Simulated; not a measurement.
# Exchange in CaMn₂Bi₂, computed in two ways

CaMn₂Bi₂ (space group P3̄m1, No. 164), a = 4.626 Å and c = 7.729 Å. Both sets of couplings belong to the same antiferromagnetic state, computed with PBEsol (a plane-wave cutoff of 420 eV and 10 × 10 × 6 k-points). One comes from small turns of the moments, whose directions were held while everything else could respond; the other from the magnetic force theorem: the moments turn rigidly by small angles and nothing else responds. Energies follow E = −Σ J(ij) e(i)·e(j) with each pair counted twice, so J > 0 favours parallel moments.

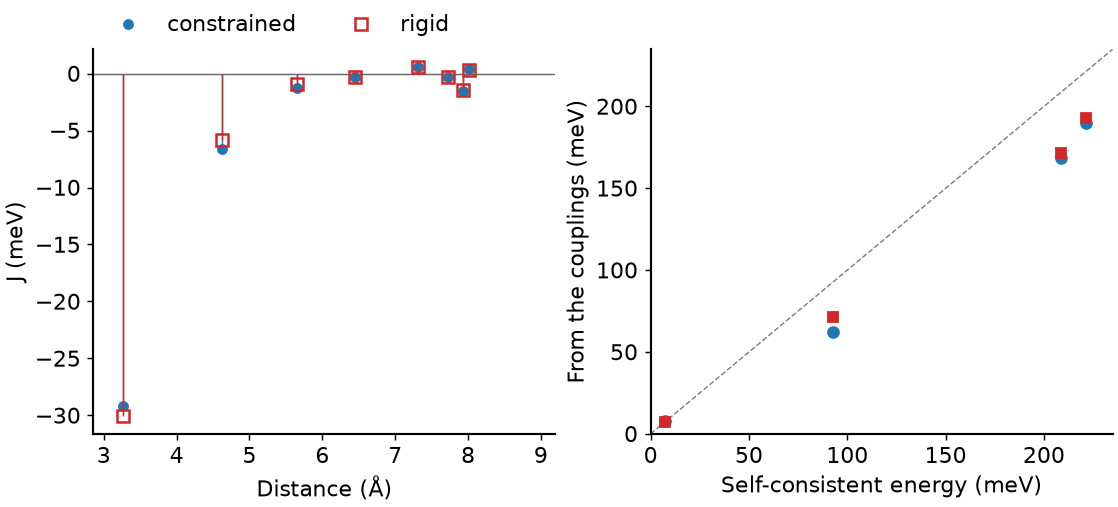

At 3.26 Å, where coupling is strongest, J is −29.2 meV with constrained and −30.1 meV with rigid moments. The second plot sets the energies of four other collinear orders, as the couplings predict them, against self-consistent runs (all per magnetic atom and from this state). The constrained set is off by 40.3 meV at most, the rigid one by 36.9 meV, and the rigid set is closer for every order, which can also be errors that cancel. Rigid moments are the cheaper approximation; they can miss the size of a coupling and at times its sign. The measured Néel temperature is about 150 K (arXiv:1907.09984), though the pattern of that order isn't compared here. The cell is a computed one from the Materials Project, not a measured one.

Run times and hardware (PBEsol, spin-polarised, CaMn2Bi2, cutoff 420 eV), all on 4 threads of Arm Neoverse V2, shared host:

| run | atoms | k-mesh | runs | wall time |
| --- | --- | --- | --- | --- |
| SCF | 5 | 10×10×6 | 1 | 19 s |
| SCF | 10 | 10×10×3 | 2 | 17 to 19 s each |
| SCF | 10 | 10×5×6 | 1 | 50 s |
| SCF, exchange couplings and bands, from a saved state | 5 | 10×10×6 | 2 | 2.4 to 19 min each |

Each time is that of one step. Some steps read the files of earlier runs, which need not all be listed here.
